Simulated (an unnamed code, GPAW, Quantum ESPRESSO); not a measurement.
# The valence band of MgTe as photoemission sees it, part 7 of 7

Wanted: projected DOS of MgTe, weighted into photoemission and X-ray emission spectra, at several levels of theory.

unnamed code, Quantum ESPRESSO 7.5 and GPAW 26.7.0; DFT, PBE, plane-wave PAW, default files, scalar-relativistic (the session's first sound run).

So far. Step 6 (Quantum ESPRESSO: self-consistent run): At this level the gap is 2.56 eV on the k-mesh of the self-consistent run, which can miss the band edges. Step 9 (Quantum ESPRESSO: bands): On this path the gap is direct, 2.56 eV, with the valence top at Γ and the conduction bottom at Γ.

**10. The same cell in GPAW**

This step: DFT, PBE, PAW datasets of GPAW, plane waves, scalar-relativistic (GPAW 26.7.0).

GPAW, with its own PAW datasets and plane waves, is a further check on the main run's cell.

run.py reads:

```python
import json
import numpy as np
from ase import Atoms
from ase.parallel import paropen
from gpaw import GPAW, PW, FermiDirac, Mixer, MixerDif, setup_paths

atoms = Atoms(['Te', 'Te', 'Mg', 'Mg'],
              cell=[[4.52, 0.0, 0.0], [-2.26, 3.914435, 0.0], [0.0, 0.0, 7.33]],
              scaled_positions=[[0.666667, 0.333333, 0.885], [0.333333, 0.666667, 0.385], [0.666667, 0.333333, 0.5], [0.333333, 0.666667, 0.0]],
              pbc=(True, True, True))
params = dict(mode=PW(420),
              xc='PBE',
              kpts={'size': (6, 6, 4), 'gamma': True},
              occupations=FermiDirac(0.02),
              nbands=-12,
              maxiter=200,
              txt='gs.txt')
atoms.calc = calc = GPAW(**params)
atoms.get_potential_energy()
ef = calc.get_fermi_level()
nk, ns = len(calc.get_ibz_k_points()), calc.get_number_of_spins()
out = dict(free=atoms.get_potential_energy(force_consistent=True), ef=ef, nel=calc.get_number_of_electrons(), cell=atoms.cell[:], frac=atoms.get_scaled_positions(wrap=False),
           eig=[[calc.get_eigenvalues(k, s) for k in range(nk)] for s in range(ns)], forces=atoms.get_forces(apply_constraint=False))
dense = calc.fixed_density(kpts={'size': (12, 12, 6), 'gamma': True}, txt='dos.txt')
out['eig_dense'] = [[dense.get_eigenvalues(k, s) for k in range(len(dense.get_ibz_k_points()))] for s in range(ns)]
dos = dense.dos(shift_fermi_level=False)
e = ef + np.arange(-28, 12, 0.05)
out['e'], out['dos'] = e - ef, dos.raw_dos(e, width=0.1)
kpts = [[0.0, 0.0, 0.0], [0.05, 0.0, 0.0], [0.1, 0.0, 0.0], [0.15, 0.0, 0.0], ..., [0.333333, 0.333333, 0.0]]  # list cut here
bands = calc.fixed_density(kpts=kpts, symmetry='off', txt='bands.txt', convergence={'bands': -3})
out['band_e'] = [[bands.get_eigenvalues(k, s) for k in range(len(kpts))] for s in range(ns)]
with paropen('out.json', 'w') as f:
    json.dump(out, f, default=lambda a: a.tolist())
```

Run with:

```
OMP_NUM_THREADS=1 mpirun -n 2 gpaw python run.py > run.log
```

Numbers of over 12 decimals in the logs are rounded to 6 here.

The program printed:

```text
__  _  _
 | _ |_)|_||  |
 |__||  | ||/\| - 26.7.0

units:  Angstrom and eV
cores:  2
OpenMP: True

Versions:

Paths:

Git-hashes:

OMP_NUM_THREADS: 1

Environment variables:
  GPAW_CPUPY:          False
  GPAW_DEBUG:          False
  GPAW_MPI_BACKEND:    cgpaw
  GPAW_MPI_OPTIONS:    None
  GPAW_NO_C_EXTENSION: False
  GPAW_NO_GPU_MPI:     False
  GPAW_TRACE:          False
  GPAW_USE_GPUS:       False

Input parameters:
  mode=PW(ecut=420.0),
  kpts=MonkhorstPack(size=(6, 6, 4), gamma=True),
  maxiter=200,
  nbands=-12,
  occupations=Occupations(name='fermi-dirac', width=0.02, fixmagmom=False),
  xc=XC(name='PBE')

Diagonalizing LCAO Hamiltonian
Converting LCAO to pw mode

            Te

        Te  Mg

        Mg

Atoms  # Å, Bohr magnetons
|   | symbol |         x |        y |        z |    initial magnetic moments |
|---|--------|-----------|----------|----------|-----------------------------|
| 0 |     Te |  2.260002 | 1.304810 | 6.487050 | ( 0.0000,  0.0000,  0.0000) |
| 1 |     Te | -0.000002 | 2.609625 | 2.822050 | ( 0.0000,  0.0000,  0.0000) |
| 2 |     Mg |  2.260002 | 1.304810 | 3.665000 | ( 0.0000,  0.0000,  0.0000) |
| 3 |     Mg | -0.000002 | 2.609625 | 0.000000 | ( 0.0000,  0.0000,  0.0000) |

Unit cell  # Å
| periodic |         x |        y |        z |  lengths |     angles |
|----------|-----------|----------|----------|----------|------------|
|      yes |  4.520000 | 0.000000 | 0.000000 | 4.520000 |  90.000000 |
|      yes | -2.260000 | 3.914435 | 0.000000 | 4.520000 |  90.000000 |
|      yes |  0.000000 | 0.000000 | 7.330000 | 7.330000 | 119.999999 |

Number of symmetries: 1
Symmetry operations  # r_c * U_cc + t_c -> r_c
|   | kind |            matrix            |
|---|------|------------------------------|
| 0 |  E   |  1, 0, 0,  0, 1, 0,  0, 0, 1 |

BZ-sampling:
  Number of BZ points: 144
  Number of IBZ points: 76

  Monkhorst-Pack size: [6, 6, 4]
  Monkhorst-Pack shift: [0.083333, 0.083333, 0.125]

K-points  # in reciprocal-cell coordinates
|     |                                coordinates |     weight |
|-----|--------------------------------------------|------------|
|   0 | (  0.00000000,   0.00000000,   0.00000000) | 0.00694444 |
|   1 | (  0.00000000,   0.00000000,   0.25000000) | 0.01388889 |
|   2 | (  0.00000000,   0.00000000,   0.50000000) | 0.00694444 |
|   3 | (  0.00000000,   0.16666667,  -0.25000000) | 0.01388889 |
|   4 | (  0.00000000,   0.16666667,   0.00000000) | 0.01388889 |
|   5 | (  0.00000000,   0.16666667,   0.25000000) | 0.01388889 |
|   6 | (  0.00000000,   0.16666667,   0.50000000) | 0.01388889 |
|   7 | (  0.00000000,   0.33333333,  -0.25000000) | 0.01388889 |
|   8 | (  0.00000000,   0.33333333,   0.00000000) | 0.01388889 |
|   9 | (  0.00000000,   0.33333333,   0.25000000) | 0.01388889 |
| ... |                                            |            |
|  75 | (  0.50000000,   0.50000000,   0.50000000) | 0.00694444 |

Plane wave coefficients: 2559
Cutoff: 420.0 eV

Spin-components: 1 (collinear spins)
Bands:           28
Projectors:      20
Spin-degeneracy: 2
Datatype:        complex128

  Storage: CPU
  Wave functions: 86_447_872 bytes (43_223_936 per core)
  Projectors: 71_010_752 bytes (35_505_376 per core)

Parallelization:
  kpt:    2
  domain: 1
  band:   1

Density:
  Valence electrons: 32.0
  Components: 1
  Grid points: [24 24 35]
  Charge: 0.0  # |e|

Potential:
  Grid points: [24 24 35]

species:
  Te:
    name:    Tellurium
    Z:       52.0
    valence: 6
    core:    46
    charge:  0.0  # [|e|]
    file:    Te.PBE.gz
    compensation charges:
      type: gauss
      rc: 0.36  # [Å]
      lmax: 2
    cutoffs:
      filter: 2.09  # [Å]
      core: 3.17  # [Å]
    projectors
    | kind |    occ | energy [eV] | rcut [Å] |
    |------|--------|-------------|----------|
    |   5s |  2.000 |     -15.089 |    1.180 |
    |   5p |  4.000 |      -5.955 |    1.196 |
    |    s |        |      12.123 |    1.180 |
    |    p |        |      21.256 |    1.196 |
    |    d |        |       0.000 |    1.238 |

    Using partial waves for Te as LCAO basis

  Mg:
    name:    Magnesium
    Z:       12.0
    valence: 10
    core:    2
    charge:  0.0  # [|e|]
    file:    Mg.PBE.gz
    compensation charges:
      type: gauss
      rc: 0.33  # [Å]
      lmax: 2
    cutoffs:
      filter: 1.86  # [Å]
      core: 0.54  # [Å]
    projectors
    | kind |    occ | energy [eV] | rcut [Å] |
    |------|--------|-------------|----------|
    |   2s |  2.000 |     -79.840 |    1.090 |
    |   3s |  2.000 |      -4.705 |    1.090 |
    |   2p |  6.000 |     -46.613 |    1.085 |
    |   3p |  0.000 |      -1.330 |    1.085 |
    |    d |        |       0.000 |    1.037 |

    Using partial waves for Mg as LCAO basis

Reference energy: -380480.656645  # eV

eigensolver:
  PPCG
  Converge bands: occupied
  niter=2

density mixing:
  MSR1-Mixer
  Pratt-step length: 0.05
  Maximum mixing coefficient: 0.75
  Old densities: 10
  SVD Regularization: 0.005
  Good broyden scale: 1.0
  Trust region scale: 1.0
  Backstep threshold: 4.0
  History deletion threshold: 6.0
  Fourier metric: weight=20.0, sigma=0.015

occupation numbers:
  Fermi-Dirac:
    width: 0.0200  # eV

poisson solver:
  ecut: 3360.0  # eV

xc functional:
  name: PBE with 2 nearest neighbor stencil

convergence criteria:
- Maximum [total energy] change in last 3 cyles: 0.0005 eV / valence electron
- Maximum integral of absolute [dens]ity change: 0.0001 electrons / valence electron
- Maximum integral of absolute [eigenst]ate change: 4e-08 eV^2 / valence electron
maximum number of iterations: 200

SCF iterations
|iter     |      energy | eigst |  dens |
|---------|-------------|-------|-------|
|iter:   1|  -13.249749 | -0.15 |       |
|iter:   2|  -13.204084 | -1.94 | -1.18 |
|iter:   3|  -13.002126 | -1.69 | -1.22 |
|iter:   4|  -13.013860 | -2.94 | -1.80 |
|iter:   5|  -13.016033c| -3.67 | -2.29 |
|iter:   6|  -13.016094c| -5.08 | -3.17 |
|iter:   7|  -13.016099c| -6.08 | -3.75 |
|iter:   8|  -13.016099c| -7.18 | -4.37c|
|iter:   9|  -13.016099c| -7.63c| -4.77c|

Converged in 9 steps
Energy contributions relative to reference atoms: (reference = -380480.656645)

Energy contributions:
  Kinetic:          28.839073
  Coulomb:         -26.115710
  Zero:              0.334113
  External:          0.000000
  Xc:              -16.073575
  Entropy:          -0.000000
  Spinorbit:         0.000000
  ----------------------------
  Free energy:     -13.016099
  Extrapolated:    -13.016099

dipole moment: (-0.000063, -0.000112, -4.115668)  # |e|*Ang

Fermi level: 3.485
Eigenvalues  # (at kpt = [0.000, 0.000, 0.000])
| band index |      eig [eV] | occ [0-2] |
|------------|---------------|-----------|
|          0 |       -72.748 |     2.000 |
|        ... |               |           |
|          8 |        -7.937 |     2.000 |
|          9 |        -7.279 |     2.000 |
|         10 |        -0.913 |     2.000 |
|         11 |         1.840 |     2.000 |
|         12 |         1.840 |     2.000 |
|         13 |         2.342 |     2.000 |
|         14 |         2.342 |     2.000 |
|         15 |         2.494 |     2.000 |
|         16 |         5.067 |     0.000 |
|         17 |         5.412 |     0.000 |
|         18 |         7.711 |     0.000 |
|         19 |         7.711 |     0.000 |
|         20 |         8.130 |     0.000 |
|         21 |         8.684 |     0.000 |
|         22 |         8.684 |     0.000 |
|         23 |         9.732 |     0.000 |
|        ... |               |           |
|         27 |        11.619 |     0.000 |

Gap: 2.573 eV
Transition (v -> c):
  (s=0, k=0, n=15, [0.00, 0.00, 0.00]) -> (s=0, k=0, n=16, [0.00, 0.00, 0.00])
No difference between direct/indirect transitions

Forces  # eV/Ang
|        x |        y |        z |
|----------|----------|----------|
| -0.00002 | -0.00000 | -0.23395 |  # Te   0
|  0.00003 | -0.00000 | -0.23414 |  # Te   1
| -0.00002 |  0.00000 |  0.23424 |  # Mg   2
|  0.00002 | -0.00000 |  0.23407 |  # Mg   3

  Init:     1.052  #
  Forces:   0.211  #

Max RSS: 766.910  # MiB
```

Numbers from this step:

```yaml
free_energy: -13.02 eV
fermi_energy: 3.485 eV
gap_on_the_path: 2.573 eV
least_direct_gap_on_the_path: 2.573 eV
gap_from_the_dos_mesh: 2.573 eV
```

The electronic bands at the labelled points (eV, zero at the valence-band maximum; v1 is the highest filled band, c1 the lowest empty one):

```csv
point,v4,v3,v2,v1,c1,c2,c3,c4
Γ,-0.65,-0.15,-0.15,0.00,2.57,2.92,5.22,5.22
M,-2.09,-1.42,-1.08,-0.61,3.03,3.84,4.29,5.51
K,-2.60,-1.58,-1.51,-1.51,3.47,5.83,5.83,6.08
Γ,-0.65,-0.15,-0.15,0.00,2.57,2.92,5.22,5.22
A,-0.42,-0.42,-0.42,-0.42,3.46,3.46,5.46,5.46
L,-1.06,-1.06,-0.97,-0.97,3.19,3.19,4.16,4.16
H,-2.17,-2.16,-0.69,-0.69,3.87,3.87,5.13,5.13
A,-0.42,-0.42,-0.42,-0.42,3.46,3.46,5.46,5.46
jump to L,-1.06,-1.06,-0.97,-0.97,3.19,3.19,4.16,4.16
M,-2.09,-1.42,-1.08,-0.61,3.03,3.84,4.29,5.51
jump to H,-2.17,-2.16,-0.69,-0.69,3.87,3.87,5.13,5.13
K,-2.60,-1.58,-1.51,-1.51,3.47,5.83,5.83,6.08
```

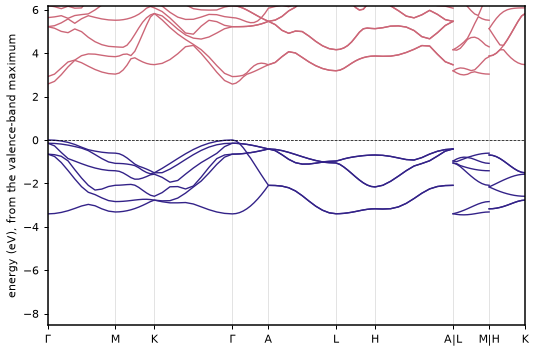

Electronic bands along the path; lines of filled and empty bands in two colours.

The DOS has structure finer than the step of the table below, so its rows give means over 1 eV, whole bins alone (the curve runs from -11.6 to 7.19 eV). Peaks (eV: height): -9.7: 8.78, -3.1: 5.36, -0.7: 6.82, 3.8: 4.64, 4.8: 4.32, 5.5: 5.04, 7.0: 4.41.

The DOS by E, zero at the valence-band maximum; means over each step:

```csv
E (eV),DOS (states/eV/cell)
-11,0.00573
-10,3.81
-9,0.187
-8,0
-7,0
-6,0
-5,0
-4,0.0214
-3,3.22
-2,2.71
-1,5.22
0,0.829
1,0
2,4.5e-4
3,0.885
4,3.38
5,3.49
6,3.51
```

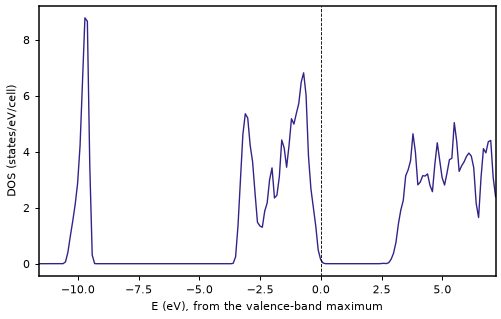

DOS against E.

**11. The programs side by side**

Same cell, functional and SCF mesh; potentials, basis and cutoffs are each program's own. Levels count from each run's own zero.

```csv
quantity,unnamed code,QE,GPAW
gap on the path (eV),2.56,2.56,2.57
```

**12. Other settings**

This step: DFT, PBE, plane-wave PAW, default files, with spin-orbit coupling; changed: scf.lower_state_search = "full", hamiltonian.pseudopotentials = {"kind": "paw_fr"}, magnetization = {"noncollinear": true, "spin_orbit": true}, kpoints.mp_grid.grid = [3, 3, 2] (unnamed code).

Other settings are tried.

input.yaml reads:

```yaml
crystal:
  lattice:
    - [4.52, 0.0, 0.0]
    - [-2.26, 3.9144348251, 0.0]
    - [0.0, 0.0, 7.33]
  atoms:
    - { symbol: Te, position: [0.6666666667, 0.3333333333, 0.885] }
    - { symbol: Te, position: [0.3333333333, 0.6666666667, 0.385] }
    - { symbol: Mg, position: [0.6666666667, 0.3333333333, 0.5] }
    - { symbol: Mg, position: [0.3333333333, 0.6666666667, 0.0] }
kpoints:
  mp_grid: { grid: [3, 3, 2] }
scf:
  occupations: { method: fermi_dirac, width: 0.02 }
  n_extra_bands: 12
  lower_state_search: full
hamiltonian:
  xc: pbe
  pseudopotentials: { kind: paw_fr }
output:
  forces: true
  stress: true
  dos:
    projected: true
    de: 0.05
    e_range: [-28, 12]
    nscf_kmesh: { grid: [12, 12, 6] }
magnetization:
  noncollinear: true
  spin_orbit: true
```

Run with:

```
dft run input.yaml --threads 2 --pin off --max-ram 6144MiB --backend cpu --events-out ev --progress --plain --runs-dir out
```

The program printed:

```text
[...]
the run goes by scf.lower_state_search full: where its kind and settings allow, a search for a lower-energy state can add stability tests and further SCF calculations, which can take many times as long as the SCF (see the manual's entry of the key); standard usually adds fewer, off none
[...]
Crystal: 4 atoms, lattice volume = 129.691 Å³
Basis set: ecut = 420 eV, 2539 PW (Γ), exchange–correlation on 64×64×100 points (8 copies of the dense FFT grid, shifted against one another)
Bands: 64, of which v1, the nominal top of the filled ones, is band 52 counted from 1 (51 counted from 0)
Symmetry: 12 space group operations + 12 with time reversal
[...]
k-points: 6 of 18
Projection manifold: j_resolved (fully-relativistic pseudo-atomic orbitals)
[...]
SCF iter   1: F=—  HF=-17816.418164 eV  |F-HF|=—  |Δ(HF+E_count)|=         —  Δρ=2.89e-2  dr2=8.01e-1  dr2_m=0.00e0 (ungated)  ethr=3.10e-3  |M|=0.00e0 ∫|m|=0.00e0 μB  |m|>n=0.0e0 m-floor=0.0e0 τ_xc=0.0e0  β_m=0.30  ⟨swp⟩=11.2  Hψ=2250  notcnv=0
[...]
SCF iter   8: F=-17816.316755 eV  HF=-17816.316754 eV  |F-HF|=4.84e-8  |Δ(HF+E_count)|=   4.64e-6  Δρ=7.22e-6  dr2=5.60e-8  dr2_m=0.00e0 (ungated)  ethr=1.92e-10  |M|=0.00e0 ∫|m|=0.00e0 μB  |m|>n=0.0e0 m-floor=0.0e0 τ_xc=0.0e0  ⟨swp⟩=12.2  Hψ=2171  notcnv=0
SCF 1 converged in 8 iterations: F = -17816.316755 eV  dr2 = 5.60e-8
[...]
Symmetry: 1 space group operations
k-points: 18
Projection manifold: j_resolved (fully-relativistic pseudo-atomic orbitals)
[...]
iter 1 solved again at ethr=9.91e-7 eV; its pass at ethr=3.10e-3 eV (dr2=5.15e-4 eV) is discarded
SCF iter   1: F=—  HF=-17816.316742 eV  |F-HF|=—  |Δ(HF+E_count)|=         —  Δρ=8.40e-6  dr2=7.61e-8  dr2_m=5.29e-12 (ungated)  ethr=9.91e-7  |M|=6.39e-8 ∫|m|=1.16e-5 μB  |m|>n=0.0e0 m-floor=0.0e0 τ_xc=0.0e0  β_m=0.30  ⟨swp⟩=3.8  Hψ=9734  notcnv=0
eigensolver tolerance schedule: the retry pair's looser diagonalisation over-reported the residual by 6769.26 of it (diagonalisation noise at an unbounded share of the residual, at the tolerance the schedule requests for it); recorded, not acted on — ethr = c·dr2/N_el stays at c = 1.0e-1
[...]
SCF iter   2: F=—  HF=-17816.316754 eV  |F-HF|=—  |Δ(HF+E_count)|=   1.29e-5  Δρ=4.46e-6  dr2=2.43e-8  dr2_m=4.72e-13 (ungated)  ethr=1.46e-10  |M|=7.35e-10 ∫|m|=1.75e-7 μB  |m|>n=0.0e0 m-floor=0.0e0 τ_xc=0.0e0  β_m=0.41  ⟨swp⟩=4.1  Hψ=3508  notcnv=0
SCF iter   3: F=-17816.316755 eV  HF=-17816.316755 eV  |F-HF|=2.17e-8  |Δ(HF+E_count)|=   3.31e-8  Δρ=2.35e-6  dr2=8.81e-9  dr2_m=1.03e-14 (ungated)  ethr=4.67e-11  |M|=5.70e-11 ∫|m|=2.20e-8 μB  |m|>n=0.0e0 m-floor=0.0e0 τ_xc=0.0e0  ⟨swp⟩=1.0  Hψ=2958  notcnv=0
SCF 2 converged in 3 iterations: F = -17816.316755 eV  dr2 = 8.81e-9
an SCF from the run's close, with 11 of the crystal's symmetry operations given up (18 k-points in place of 6), reached no lower state that the run goes on to. This is no proof of a minimum
[...]
SCF converged after 8 iterations
Magnetization: |M| = 0.0000 μB,  M = (+0.0000, +0.0000, +0.0000) μB
Absolute magnetization: 0.0000 μB (∫|m|)
  site 0: m = (+0.0000, +0.0000, +0.0000) μB, |m| = 0.0000 μB  (R = 1.13 Å)
  site 1: m = (+0.0000, +0.0000, +0.0000) μB, |m| = 0.0000 μB  (R = 1.13 Å)
  site 2: m = (+0.0000, +0.0000, +0.0000) μB, |m| = 0.0000 μB  (R = 1.13 Å)
  site 3: m = (+0.0000, +0.0000, +0.0000) μB, |m| = 0.0000 μB  (R = 1.13 Å)
Free energy (F): -17816.316755 eV
[...]
Internal energy: -17816.316755 eV  (E = F + TS)
E sigma→0 (E₀):  -17816.316755 eV
Fermi energy:    6.241040 eV
[...]
--- Forces (eV/Å), atoms counted from 1 ---
  atom   1  Te     0.00000000    -0.00000000    -0.23099162
  atom   2  Te     0.00000000    -0.00000000    -0.23099162
  atom   3  Mg     0.00000000     0.00000000     0.23087293
  atom   4  Mg     0.00000000    -0.00000000     0.23087293
  max |Σ_I F_I| component: 2.37e-4 eV/Å
--- Stress (GPa, compression-positive) ---
        3.440370       0.000000       0.000000
        0.000000       3.440370      -0.000000
        0.000000      -0.000000       1.241968
  P = ⅓ Tr σ = 2.7076 GPa (27.076 kbar)
--- Band table (eV; the first three rows and the last of 6) ---
  k-point 0: bands = [... 48 lower, 4.9674, 4.9674, 5.0756, 5.0756, 7.4064, 7.4064, 7.7510, 7.7510, ... 8 higher]
  k-point 1: bands = [... 48 lower, 4.6852, 4.6852, 4.6852, 4.6852, 8.2973, 8.2973, 8.2973, 8.2973, ... 8 higher]
  k-point 2: bands = [... 48 lower, 4.0543, 4.1089, 4.5217, 4.5269, 8.1218, 8.1262, 8.7861, 8.8017, ... 8 higher]
  k-point 5: bands = [... 48 lower, 4.0972, 4.0972, 4.2361, 4.2361, 8.6862, 8.6862, 8.7008, 8.7008, ... 8 higher]
```

Run time: 2.7 min. Hardware: 2 threads; peak memory 0.9 GiB.

The run finished with changed settings (scf.lower_state_search = "full", hamiltonian.pseudopotentials = {"kind": "paw_fr"}, magnetization and kpoints.mp_grid.grid = [3, 3, 2]); it serves as a test.

The two runs compared:

```csv
quantity,this run,sound run,difference
Fermi energy (eV),6.2410,6.0994,0.142
pressure (GPa),2.7076,2.4109,0.297
gap on the k-mesh (eV),2.3308,2.5615,-0.231
share of occupied states in no projected shell (of the occupied states in the window),0.0179,0.0177,2.0e-4
```

The two runs differ clearly in the pressure: 2.71 GPa against 2.41 GPa.

**13. Results**

```
least gap on the mesh and the path                           : 2.56 eV
strongest listed peak within 13 eV of the zero, at 1486.7 eV : 0.8 eV binding, mostly Te 5p
strongest listed peak within 13 eV of the zero, at 21.2 eV   : 0.8 eV binding, mostly Te 5p
PBE (31 s on 2 threads)                                      : gap 2.56 eV, highest Al Kα peak within 13 eV at 0.8 eV (Te 5p)
spin–orbit (3.5 min on 2 threads)                            : gap 2.34 eV, highest Al Kα peak within 13 eV at 1.0 eV (Te 5p)
LDA (30 s on 2 threads)                                      : gap 2.32 eV, highest Al Kα peak within 13 eV at 0.7 eV (Te 5p)
coarse-dos (7.2 s on 2 threads)                              : gap 2.56 eV on a coarse mesh, an upper bound, highest Al Kα peak within 13 eV at 0.8 eV (Te 5p)
qe                                                           : gap 2.56 eV, highest Al Kα peak within 13 eV at 0.8 eV (Te 5p)
```

What this shows: MgTe is an insulator or semiconductor at the base level (gap 2.56 eV), and its valence spectrum changes with photon energy as the shells' cross sections do. At 21.2 eV the valence spectrum has its highest listed peaks within 10.8 eV at 0.8 eV (Te 5p) and 3.0 eV (Te 5p). At 1486.7 eV the valence spectrum has its highest listed peaks within 11.6 eV at 0.8 eV (Te 5p), 3.0 eV (Te 5p) and 9.8 eV (Te 5s). The shell named is the one with most of the intensity, cross sections included, not always the one with most states there. In the main run, from 1486.7 eV towards hard X-rays the Te 5s share grows by 19 points, as its cross section falls more slowly with photon energy than those of the shells it gains on. With spin-orbit coupling on, the gap on the path moves from 2.56 to 2.34 eV. With LDA, the gap on the path moves from 2.56 to 2.32 eV. With coarser mesh for the DOS, the gap stays within 0.02 eV. The plane-wave programs agree on the gap on the path to 0.02 eV. At 21.2 eV the area is led by Te 5p (98 %), at 9251.7 eV by Te 5s (52 %), since cross sections fall faster with photon energy for shells of higher angular momentum. These are Kohn–Sham levels; self-energy shifts and satellites are missing. Each run has its own recipe for the spectra (widths, photon energies, in some runs the light), so peak heights and places can differ between runs for that reason too. Semilocal Kohn–Sham gaps are too small as a rule.

[Logs are printed without paths, hosts, clocks, repeated set-up lines and the standing remarks that a program may print on its own settings, such as how far it seeks lower states.]

[Hosts, paths, dates, database ids (printed as entryN), source tags and the programs' standing remarks are cut or masked in the printed files.]

[Maps of the electrostatic potential energy from the unnamed code leave out the sawtooth potential of an applied field or a dipole correction, so their vacuum need not be flat; work functions include it.]

[Peak lists hold at most the 14 tallest peaks of each spectrum; further lines can be left out.]
